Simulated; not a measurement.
## TiS2 (P-3m1): phonons and vibrational spectra

Wanted: phonon frequencies of TiS2 (P-3m1) and what follows from them.

Method: DFT PBEsol, scalar-relativistic, plane waves, PAW.

The database entry behind the starting cell is an old determination (1949), so it need not match the best structure at ambient conditions.

### Step 1. The starting structure

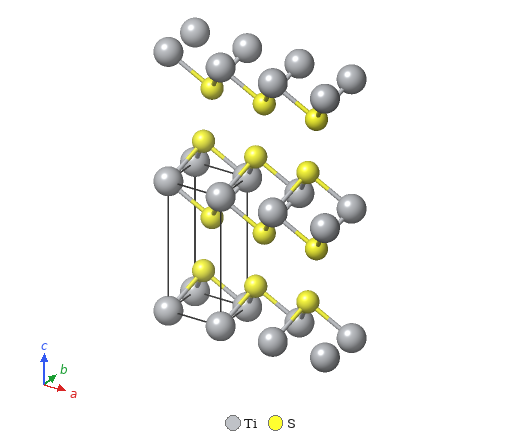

The starting structure, seen slightly off an axis (titanium light grey, sulfur yellow). 3×1×2 cells are drawn. Bonds to atoms that aren't drawn are left out. Some periodic images of atoms are drawn too.

### Step 2. Relaxation

Harmonic phonons are second derivatives at a point where the forces vanish, and they are wanted at zero stress, so atoms and cell are relaxed first.

Input file input.yaml:

```yaml
crystal:
  lattice:
    - [3.412, 0.0, 0.0]
    - [-1.706, 2.9548786777, 0.0]
    - [0.0, 0.0, 5.695]
  atoms:
    - { symbol: Ti, position: [0.0, 0.0, 0.0] }
    - { symbol: S, position: [0.3333333333, 0.6666666667, 0.25] }
    - { symbol: S, position: [0.6666666667, 0.3333333333, 0.75] }
kpoints:
  mp_grid: { grid: [15, 15, 8] }
hamiltonian:
  xc: pbesol
scf:
  occupations: { method: gaussian, width: 0.1 }
output:
  forces: true
  stress: true
  eigenvalues: true
relax:
  adjacent_minimum: "off"
  f_tol: 0.005
  max_steps: 80
  cell: { stress_tol: 0.05 }
```

Run with:

```
$ dft run input.yaml --threads 4 --pin off --max-ram 7168MiB --backend cpu --events-out ev --progress --plain --runs-dir out
```

Numbers of over 12 decimals in the logs are rounded to 6 here.

Output:

```text
Engine: dft, aarch64-unknown-linux-gnu
Pseudopotentials: kind: paw
Pseudopotential: Ti, paw, valence charge 12, recommended cutoff 420 eV (normal), Ti.paw
Pseudopotential: S, paw, valence charge 6, recommended cutoff 420 eV (normal), S.paw
Functional definition: PBEsol
  exchange = pbesol_x
  correlation = pbesol_c
Crystal: 3 atoms, lattice volume = 57.417 Å³
Basis set: ecut = 420 eV, 1123 PW (Γ), exchange–correlation on 48×48×80 points (8 copies of the dense FFT grid, shifted against one another)
Bands: 16, of which v1, the nominal top of the filled ones, is band 12 counted from 1 (11 counted from 0)
Symmetry: 12 space group operations
Space group: P-3m1 (ITA 164), of the structure as read, at distance tolerance 3.9e-5 Å
k-points: 192 of 1800
Non-local potential: Ti, projectors of the file, l = 0: 3, l = 1: 2, l = 2: 3, l = 3: 1
Non-local potential: S, projectors of the file, l = 0: 2, l = 1: 2, l = 2: 2
PAW form: soft (Blöchl's): semilocal exchange-correlation on the pseudo side does not see the compensation charge
PAW frozen core: Ti, regenerated for the run's functional, and the local potential with it (the file was generated under x = pbe(κ = 0.804, μ = 0.219515), c = pbe(β = 0.066725))
PAW frozen core: S, regenerated for the run's functional, and the local potential with it (the file was generated under x = pbe(κ = 0.804, μ = 0.219515), c = pbe(β = 0.066725))
PAW one-centre angular grid: Ti, 590 points (default); XC on 64 Gauss nodes
PAW one-centre angular grid: S, 110 points (default); XC on 64 Gauss nodes
Initial density: superposition of atomic densities (neutral atoms: chi_scale 0, normalization atom), corrected by the library's trained network
Initial wavefunctions: pseudopotential atomic-orbital guess
Functional: x = pbesol(κ = 0.804, μ = 0.123457), c = pbesol(β = 0.046)
SCF iter   1: F=—  HF=-4247.725493 eV  |F-HF|=—  |Δ(HF+E_count)|=         —  Δρ=4.58e-3  dr2=1.32e-2  ethr=1.77e-3  ⟨swp⟩=5.0  Hψ=16363  notcnv=0
preconditioner: auto → Kerker (q_TF=auto, 2.359 Å⁻¹)  [metal: Δε(μ)=0.021 eV  Ē_g=6.974 eV  σ=0.100 eV  W_gap=0.12  n_scr=10 (ndim 8)  ℏωp=19.6 eV  f_vac=0.009  D(μ)=0.43/eV (n_scr^D=2)]
SCF iter   2: F=—  HF=-4247.722530 eV  |F-HF|=—  |Δ(HF+E_count)|=   2.96e-3  Δρ=2.49e-3  dr2=4.54e-3  ethr=5.50e-5  ⟨swp⟩=1.7  Hψ=4829  notcnv=0
SCF iter   3: F=—  HF=-4247.721625 eV  |F-HF|=—  |Δ(HF+E_count)|=   9.05e-4  Δρ=4.77e-4  dr2=1.80e-4  ethr=1.89e-5  ⟨swp⟩=2.0  Hψ=4448  notcnv=0
SCF iter   4: F=—  HF=-4247.721654 eV  |F-HF|=—  |Δ(HF+E_count)|=   2.89e-5  Δρ=1.51e-4  dr2=2.44e-5  ethr=7.52e-7  ⟨swp⟩=2.5  Hψ=4609  notcnv=0
SCF iter   5: F=—  HF=-4247.721658 eV  |F-HF|=—  |Δ(HF+E_count)|=   3.68e-6  Δρ=4.21e-5  dr2=3.78e-6  ethr=1.02e-7  ⟨swp⟩=2.0  Hψ=4226  notcnv=0
SCF iter   6: F=—  HF=-4247.721658 eV  |F-HF|=—  |Δ(HF+E_count)|=   4.22e-7  Δρ=1.35e-5  dr2=2.92e-7  ethr=1.58e-8  ⟨swp⟩=2.3  Hψ=4087  notcnv=0
SCF iter   7: F=-4247.721658 eV  HF=-4247.721658 eV  |F-HF|=6.33e-10  |Δ(HF+E_count)|=   1.49e-8  Δρ=3.76e-6  dr2=1.21e-8  ethr=4.17e-10  ⟨swp⟩=4.3  Hψ=10077  notcnv=0
SCF 1 converged in 7 iterations: F = -4247.721658 eV  dr2 = 1.21e-8
  greatest PAW one-centre occupation: 0.999 electrons in one spin orbital (limit 2), on the Ti atom at site 0 (counted from 0), in its partial waves of l = 0
relax step   1: F+E_penalty+E_count = -4247.72165798 eV  Δ(F+E_penalty+E_count) = +0.000e0 eV  max|allowed force component| = 2.873e-1 eV/Å  Δτ_max = 0.0000 Å  P = -3.537 GPa  Ω = 57.417 Å³  (7 SCF iters, dr2 threshold 1.00e-7 eV, accepted)
Crystal: 3 atoms, lattice volume = 54.484 Å³
Basis set: ecut = 420 eV, 1075 PW (Γ), exchange–correlation on 48×48×80 points (8 copies of the dense FFT grid, shifted against one another)
Initial density: handed on by an earlier stage of this run
Initial wavefunctions: those handed on with the density
iter 1 solved again at ethr=7.49e-4 eV; its pass at ethr=3.10e-3 eV (dr2=1.80e-1 eV) is discarded
SCF iter   1: F=—  HF=-4247.769227 eV  |F-HF|=—  |Δ(HF+E_count)|=         —  Δρ=1.01e-2  dr2=1.80e-1  ethr=7.49e-4  ⟨swp⟩=1.0  Hψ=22748  notcnv=0
preconditioner: auto → Kerker (q_TF=auto, 2.380 Å⁻¹)  [metal: Δε(μ)=0.033 eV  Ē_g=7.096 eV  σ=0.100 eV  W_gap=0.18  n_scr=10 (ndim 8)  ℏωp=20.1 eV  f_vac=0.002  D(μ)=0.58/eV (n_scr^D=2)]
SCF iter   2: F=—  HF=-4247.754114 eV  |F-HF|=—  |Δ(HF+E_count)|=   1.51e-2  Δρ=5.19e-3  dr2=5.83e-2  ethr=7.49e-4  ⟨swp⟩=2.0  Hψ=3808  notcnv=0
SCF iter   3: F=—  HF=-4247.745955 eV  |F-HF|=—  |Δ(HF+E_count)|=   8.16e-3  Δρ=8.69e-4  dr2=1.69e-3  ethr=2.43e-4  ⟨swp⟩=2.0  Hψ=3517  notcnv=0
SCF iter   4: F=—  HF=-4247.745684 eV  |F-HF|=—  |Δ(HF+E_count)|=   2.71e-4  Δρ=4.16e-4  dr2=1.39e-4  ethr=7.05e-6  ⟨swp⟩=2.0  Hψ=4098  notcnv=0
SCF iter   5: F=—  HF=-4247.745657 eV  |F-HF|=—  |Δ(HF+E_count)|=   2.69e-5  Δρ=8.14e-5  dr2=5.08e-6  ethr=5.78e-7  ⟨swp⟩=2.1  Hψ=4276  notcnv=0
SCF iter   6: F=—  HF=-4247.745661 eV  |F-HF|=—  |Δ(HF+E_count)|=   4.56e-6  Δρ=2.16e-5  dr2=3.20e-7  ethr=2.12e-8  ⟨swp⟩=2.0  Hψ=4419  notcnv=0
SCF iter   7: F=-4247.745662 eV  HF=-4247.745662 eV  |F-HF|=1.36e-8  |Δ(HF+E_count)|=   3.93e-7  Δρ=5.98e-6  dr2=2.92e-8  ethr=1.25e-9  ⟨swp⟩=4.7  Hψ=11663  notcnv=0
the search or the solves at the SCF's close seem to have found levels that the self-consistency loop had missed (the run counts 2). By its estimate they hold under 1e-12 electrons; where the run keeps them, the occupations were computed again with them
SCF 2 converged in 7 iterations: F = -4247.745662 eV  dr2 = 2.92e-8
relax step   2: F+E_penalty+E_count = -4247.74566185 eV  Δ(F+E_penalty+E_count) = -2.400e-2 eV  max|allowed force component| = 1.236e-1 eV/Å  Δτ_max = 0.0270 Å  P = -0.119 GPa  Ω = 54.484 Å³  energy of the carried Pulay correction = +1.637e-4 eV  (7 SCF iters, dr2 threshold 3.00e-7 eV, accepted)
Crystal: 3 atoms, lattice volume = 55.032 Å³
Basis set: ecut = 420 eV, 1099 PW (Γ), exchange–correlation on 48×48×80 points (8 copies of the dense FFT grid, shifted against one another)
iter 1 solved again at ethr=3.00e-5 eV; its pass at ethr=3.10e-3 eV (dr2=7.19e-3 eV) is discarded
SCF iter   1: F=—  HF=-4247.749081 eV  |F-HF|=—  |Δ(HF+E_count)|=         —  Δρ=2.01e-3  dr2=6.65e-3  ethr=3.00e-5  ⟨swp⟩=2.0  Hψ=20283  notcnv=0
preconditioner: auto → Kerker (q_TF=auto, 2.376 Å⁻¹)  [metal: Δε(μ)=0.022 eV  Ē_g=7.198 eV  σ=0.100 eV  W_gap=0.12  n_scr=10 (ndim 8)  ℏωp=20.0 eV  f_vac=0.004  D(μ)=0.43/eV (n_scr^D=2)]
SCF iter   2: F=—  HF=-4247.748474 eV  |F-HF|=—  |Δ(HF+E_count)|=   6.06e-4  Δρ=1.01e-3  dr2=2.01e-3  ethr=2.77e-5  ⟨swp⟩=1.0  Hψ=3072  notcnv=0
SCF iter   3: F=—  HF=-4247.748167 eV  |F-HF|=—  |Δ(HF+E_count)|=   3.07e-4  Δρ=1.95e-4  dr2=9.33e-5  ethr=8.36e-6  ⟨swp⟩=1.9  Hψ=3634  notcnv=0
SCF iter   4: F=—  HF=-4247.748133 eV  |F-HF|=—  |Δ(HF+E_count)|=   3.48e-5  Δρ=1.00e-4  dr2=7.23e-6  ethr=3.89e-7  ⟨swp⟩=2.2  Hψ=4092  notcnv=0
iter 5 did not close the SCF: its close was put off for the readings that it lacked (scf_convergence_deferred on its scf_iter line)
SCF iter   5: F=-4247.748134 eV  HF=-4247.748133 eV  |F-HF|=1.66e-7  |Δ(HF+E_count)|=   8.31e-7  Δρ=1.78e-5  dr2=1.98e-7  ethr=3.01e-8  ⟨swp⟩=2.5  Hψ=4804  notcnv=0
SCF iter   6: F=-4247.748134 eV  HF=-4247.748134 eV  |F-HF|=1.80e-8  |Δ(HF+E_count)|=   1.84e-7  Δρ=5.16e-6  dr2=2.78e-8  ethr=8.24e-10  ⟨swp⟩=2.5  Hψ=10892  notcnv=0
SCF 3 converged in 6 iterations: F = -4247.748134 eV  dr2 = 2.78e-8
relax step   3: F+E_penalty+E_count = -4247.74813354 eV  Δ(F+E_penalty+E_count) = -2.472e-3 eV  max|allowed force component| = 1.756e-2 eV/Å  Δτ_max = 0.0178 Å  P = +0.030 GPa  Ω = 55.032 Å³  energy of the carried Pulay correction = +1.324e-4 eV  (6 SCF iters, dr2 threshold 3.00e-7 eV, accepted)
[...]
relax step   4: F+E_penalty+E_count = -4247.74822385 eV  Δ(F+E_penalty+E_count) = -9.031e-5 eV  max|allowed force component| = 4.499e-4 eV/Å  Δτ_max = 0.0046 Å  P = -0.018 GPa  Ω = 54.892 Å³  energy of the carried Pulay correction = +1.404e-4 eV  (6 SCF iters, dr2 threshold 1.93e-8 eV, accepted)
Initial wavefunctions: pseudopotential atomic-orbital guess (no wavefunctions were taken with the density)
iter 1 solved again at ethr=1.49e-7 eV; its pass at ethr=3.10e-3 eV (dr2=3.57e-5 eV) is discarded
SCF iter   1: F=—  HF=-4247.748113 eV  |F-HF|=—  |Δ(HF+E_count)|=         —  Δρ=2.37e-5  dr2=3.96e-8  ethr=1.49e-7  ⟨swp⟩=3.0  Hψ=23846  notcnv=0
preconditioner: auto → Kerker (q_TF=auto, 2.377 Å⁻¹)  [metal: Δε(μ)=0.051 eV  Ē_g=7.181 eV  σ=0.100 eV  W_gap=0.27  n_scr=10 (ndim 8)  ℏωp=20.0 eV  f_vac=0.004  D(μ)=0.46/eV (n_scr^D=2)]
SCF iter   2: F=—  HF=-4247.748091 eV  |F-HF|=—  |Δ(HF+E_count)|=   2.15e-5  Δρ=1.26e-5  dr2=1.23e-8  ethr=1.65e-10  ⟨swp⟩=2.5  Hψ=5596  notcnv=0
SCF iter   3: F=—  HF=-4247.748091 eV  |F-HF|=—  |Δ(HF+E_count)|=   2.16e-8  Δρ=6.28e-7  dr2=4.77e-10  ethr=5.11e-11  ⟨swp⟩=2.0  Hψ=5372  notcnv=0
SCF iter   4: F=—  HF=-4247.748091 eV  |F-HF|=—  |Δ(HF+E_count)|=  6.82e-11  Δρ=2.01e-7  dr2=4.72e-11  ethr=1.99e-12  ⟨swp⟩=2.0  Hψ=3624  notcnv=0
iter 5 did not close the SCF: its close was put off for the readings that it lacked (scf_convergence_deferred on its scf_iter line)
SCF iter   5: F=-4247.748091 eV  HF=-4247.748091 eV  |F-HF|=3.64e-12  |Δ(HF+E_count)|=  2.27e-11  Δρ=1.02e-7  dr2=1.14e-11  ethr=1.00e-12  ⟨swp⟩=1.0  Hψ=3072  notcnv=0
iter 6 did not close the SCF: its close was put off for the readings that it lacked (scf_convergence_deferred on its scf_iter line)
SCF iter   6: F=-4247.748091 eV  HF=-4247.748091 eV  |F-HF|=0.00e0  |Δ(HF+E_count)|=  7.28e-12  Δρ=1.89e-8  dr2=3.11e-13  ethr=1.00e-12  ⟨swp⟩=1.0  Hψ=3072  notcnv=0
iter 7 did not close the SCF: its close was put off for the readings that it lacked (scf_convergence_deferred on its scf_iter line)
SCF iter   7: F=-4247.748091 eV  HF=-4247.748091 eV  |F-HF|=1.82e-12  |Δ(HF+E_count)|=    0.00e0  Δρ=6.92e-9  dr2=3.91e-14  ethr=1.00e-12  ⟨swp⟩=1.0  Hψ=3072  notcnv=0
iter 8 did not close the SCF: its close was put off for the readings that it lacked (scf_convergence_deferred on its scf_iter line)
SCF iter   8: F=-4247.748091 eV  HF=-4247.748091 eV  |F-HF|=0.00e0  |Δ(HF+E_count)|=  9.09e-13  Δρ=2.04e-9  dr2=4.00e-15  ethr=1.00e-12  ⟨swp⟩=1.0  Hψ=3072  notcnv=0
SCF iter   9: F=-4247.748091 eV  HF=-4247.748091 eV  |F-HF|=1.82e-12  |Δ(HF+E_count)|=  9.09e-13  Δρ=3.37e-10  dr2=6.80e-17  ethr=1.00e-12  ⟨swp⟩=2.3  Hψ=8491  notcnv=0
SCF 5 converged in 9 iterations: F = -4247.748091 eV  dr2 = 6.80e-17
relax step   5: F+E_penalty+E_count = -4247.74809113 eV  Δ(F+E_penalty+E_count) = +1.327e-4 eV  max|allowed force component| = 4.028e-4 eV/Å  Δτ_max = 0.0000 Å  P = -0.018 GPa  Ω = 54.892 Å³  stress off target by 4.58e-2 GPa  SCF on the basis re-selected at this cell (its energy is not comparable with the rows above)  (9 SCF iters)
basis re-selected at this cell: Δ(F+E_penalty+E_count) = +1.327e-4 eV, ΔP = +0.000 GPa vs the last step (what re-selecting the basis moved, of the pressure what is left beyond the Pulay correction that the steps carried, after the strain that the cell walked since its last selection, with what the two solves' SCF thresholds leave and, on support functions, any second-order correction that the steps lacked; it is no m [...]
SCF converged after 9 iterations
Free energy (F): -4247.748091 eV
Harris-Foulkes:  -4247.748091 eV  (|F-HF|=1.82e-12)
Internal energy: -4247.745811 eV  (E = F + TS)
E sigma→0 (E₀):  -4247.746951 eV
Entropy (-TS):   -0.002280 eV (-0.760 meV/atom)
Fermi energy:    8.291578 eV
--- Per-component energies (eV) ---
  E_band       = -201.454421
  E_kinetic    = 486.161294
  E_local      = -1534.940060  (includes V_loc(G=0)·N_el)
  E_nonlocal   = 64.493610
  E_hartree    = 629.562397
  E_xc         = -290.108481
  E_vxc        = -297.781266  (∫ρ·V_xc dr)
  E_paw        = -2189.639426  (= ΣΔE_a)
  E_vpaw       = -178.512920  (= ΣTr[D̂ρ^β])
  E_aug_tail   = 0.000127  (compensation charges beyond the density's cutoff)
  E_ewald      = -1413.538556
  E_core_change = 0.263283  (= ΣΔE_core)
  E_smearing   = -0.002280  (= −TS)
  E_closure    = 0.000000  (closes the sum)
  Σ components = -4247.748091   (vs F -4247.748091, Δ=0.00e0)
--- Forces (eV/Å), atoms counted from 1 ---
  atom   1  Ti    -0.00000000    -0.00000000     0.00000000
  atom   2  S      0.00000000     0.00000000    -0.00040282
  atom   3  S     -0.00000000    -0.00000000     0.00040282
  max |Σ_I F_I| component: 1.39e-17 eV/Å
--- Stress (GPa, compression-positive) ---
       -0.004041      -0.000000       0.000000
        0.000000      -0.004041      -0.000000
        0.000000      -0.000000      -0.045791
  P = ⅓ Tr σ = -0.0180 GPa (-0.180 kbar)
--- Band table (eV; the first three rows and the last of 192) ---
  k-point 0: bands = [... 8 lower, 5.5534, 8.3253, 8.5253, 8.5253, 8.8543, 8.8543, 9.1775, 11.9369]
  k-point 1: bands = [... 8 lower, 5.5603, 7.8700, 8.4945, 8.4945, 8.8518, 8.8518, 9.4267, 11.9874]
  k-point 2: bands = [... 8 lower, 5.5772, 7.0407, 8.4231, 8.4231, 8.8446, 8.8446, 9.7062, 12.1097]
  k-point 191: bands = [... 8 lower, 4.3740, 5.1156, 6.0591, 6.0591, 9.6233, 9.8521, 9.8521, 12.1985]
--- Relaxed structure (4 steps of the walk, 4 accepted, 1 SCFs on fresh bases) ---
  F+E_penalty+E_count = -4247.74809113 eV   max|allowed force component| = 4.028e-4 eV/Å   (the final SCF, on the basis selected at the relaxed cell)
  cell:  # Å, volume = 54.8918 Å³
    - [3.351452, 0, -1.0180164501886484e-17]
    - [-1.675726, 2.902443, 5.090082250943251e-18]
    - [-1.6991804466109664e-17, 0, 5.643012]
  atoms:
    - { symbol: Ti, position: [0, 0, -2.0306976599084653e-19] }
    - { symbol: S, position: [0.333333, 0.666667, 0.252422] }
    - { symbol: S, position: [0.666667, 0.333333, 0.747578] }
```

Elapsed: 10 s, on 4 threads of Arm Neoverse V2, shared host; peak memory 0.48 GiB; 38 s of CPU time.

Step by step:

| step | energy less that of the first step (eV) | largest force component (eV/Å) | pressure (GPa) | volume (Å³) |
| --- | --- | --- | --- | --- |
| 1 | 0.0000 | 0.2873 | -3.54 | 57.42 |
| 2 | -0.0240 | 0.1236 | -0.12 | 54.48 |
| 3 | -0.0265 | 0.0176 | 0.03 | 55.03 |
| 4 | -0.0266 | 0.0004 | -0.02 | 54.89 |
| 5* | -0.0264 | 0.0004 | -0.02 | 54.89 |

Relaxation steps marked * repeat the geometry before them on a plane-wave basis chosen anew for their cell, so energy and pressure can jump there.

Forces are held to the 12 operations that the run works with; a distortion that breaks them can't arise in this run.

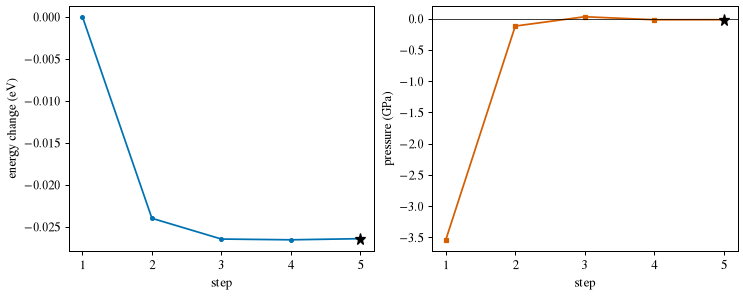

Energy and pressure along the relaxation. Stars mark steps on a basis chosen anew.

| conventional cell, symmetrised | before | after | change |
| --- | --- | --- | --- |
| a (Å) | 3.412 | 3.351 | -1.8 % |
| b (Å) | 3.412 | 3.351 | -1.8 % |
| c (Å) | 5.695 | 5.643 | -0.9 % |
| volume (Å³/atom) | 19.14 | 18.30 | -4.4 % |

The atoms that moved most (Å, as changes of fractional coordinates times the final cell):

| atom | dx | dy | dz | length |
| --- | --- | --- | --- | --- |
| S3 | 0.000 | 0.000 | -0.014 | 0.014 |
| S2 | 0.000 | 0.000 | 0.014 | 0.014 |

Final coordinates:

```cif
data_structure
_symmetry_space_group_name_H-M 'P 1'
_symmetry_Int_Tables_number 1
_cell_length_a 3.3515
_cell_length_b 3.3515
_cell_length_c 5.6430
_cell_angle_alpha 90.000
_cell_angle_beta 90.000
_cell_angle_gamma 120.000
_cell_volume 54.89
loop_
_atom_site_label
_atom_site_type_symbol
_atom_site_fract_x
_atom_site_fract_y
_atom_site_fract_z
_atom_site_occupancy
Ti1 Ti 0.00000 0.00000 0.00000 1
S2 S 0.33333 0.66667 0.25242 1
S3 S 0.66667 0.33333 0.74758 1
```

This step gave:

```
pressure          : -0.01796 GPa
volume per atom   : 18.30 Å³
gap on the k-mesh : 0 eV
```

In this step the volume went from 19.14 to 18.30 Å³/atom.

### Step 3. Tight relaxation

Phonons need a cell at rest on their own settings, so the relaxation is repeated with tight tolerances on forces and stress on the k mesh and occupations of the first response run.

input.yaml, the sections that differ from step 2:

```yaml
crystal:
  lattice:
    - [3.3514523421, 0.0, 0.0]
    - [-1.675726171, 2.9024428678, 0.0]
    - [0.0, 0.0, 5.6430120739]
  atoms:
    - { symbol: Ti, position: [0.0, 0.0, 0.0] }
    - { symbol: S, position: [0.3333333333, 0.6666666667, 0.252422411] }
    - { symbol: S, position: [0.6666666667, 0.3333333333, 0.747577589] }
scf:
  occupations: { method: methfessel_paxton, width: 0.15 }
relax:
  adjacent_minimum: "off"
  f_tol: 0.001
  max_steps: 60
  cell: { stress_tol: 0.01 }
# kpoints, hamiltonian, output: as in step 2
```

Output:

```text
[...]
Crystal: 3 atoms, lattice volume = 54.892 Å³
Basis set: ecut = 420 eV, 1099 PW (Γ), exchange–correlation on 48×48×80 points (8 copies of the dense FFT grid, shifted against one another)
Bands: 16, of which v1, the nominal top of the filled ones, is band 12 counted from 1 (11 counted from 0)
Symmetry: 12 space group operations
[...]
k-points: 192 of 1800
[...]
--- Relaxed structure (3 steps of the walk, 3 accepted, 1 SCFs on fresh bases) ---
[...]
cell:  # Å, volume = 54.8452 Å³
    - [3.351858, -2.887100580181103e-11, 0]
    - [-1.675929, 2.902794, 1.042375944700295e-19]
    - [0, 2.026616994512201e-19, 5.636853]
  atoms:
    - { symbol: Ti, position: [0, 0, 0.0] }
    - { symbol: S, position: [0.333333, 0.666667, 0.252612] }
    - { symbol: S, position: [0.666667, 0.333333, 0.747388] }
[key lines of the parts left out:]
SCF converged after 5 iterations
Free energy (F): -4247.746735 eV
Fermi energy:    8.314658 eV
P = ⅓ Tr σ = -0.0002 GPa (-0.002 kbar)
```

Elapsed: 7.6 s, on 4 threads; peak memory 0.47 GiB.

(Continued in part 2 of 2.)

[Logs are printed without paths, hosts, clocks, repeated set-up lines and the standing remarks that a program may print on its own settings, such as how far it seeks lower states.]

[Hosts, paths, dates, database ids (printed as entryN), source tags and the programs' standing remarks are cut or masked in the printed files.]
